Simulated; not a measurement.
# Atoms in KHg₂

KHg₂ (space group Imma, No. 74), a = 5.125 Å, b = 8.029 Å and c = 8.781 Å. The picture shows the structure after relaxing cell and atoms with PBEsol.

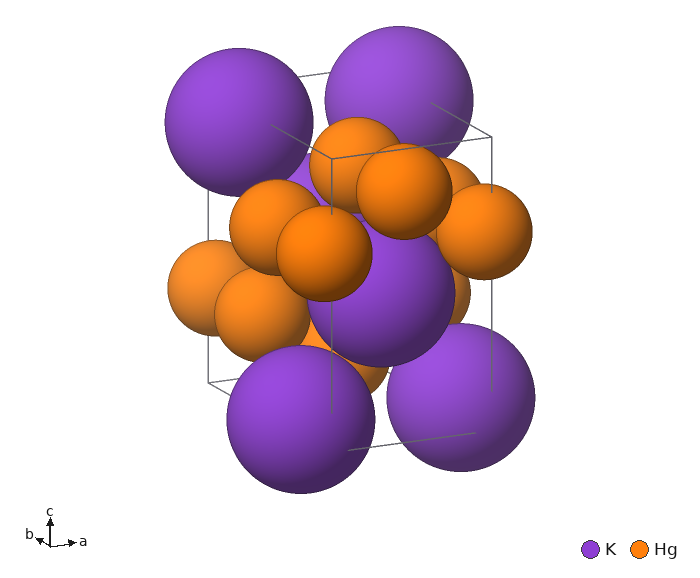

Balls are drawn so that nearest neighbours touch.

Around each K lie twelve Hg and four K, 3.53–4.30 Å away. Each Hg has six K and four Hg neighbours, four at 2.99–3.03 Å and six at 3.53–3.75 Å.

With 4 formula units in a cell of 361.3 Å³ the density is 8.09 g/cm³. The run says nothing on whether this crystal structure is the stable one.

Cost of the run (cell relaxation, PBEsol, KHg2, 6 atoms, k-mesh 9×9×9, cutoff 420 eV): 3.1 min of wall time on 1 thread of Intel Xeon 6975P-C (Granite Rapids), shared host.
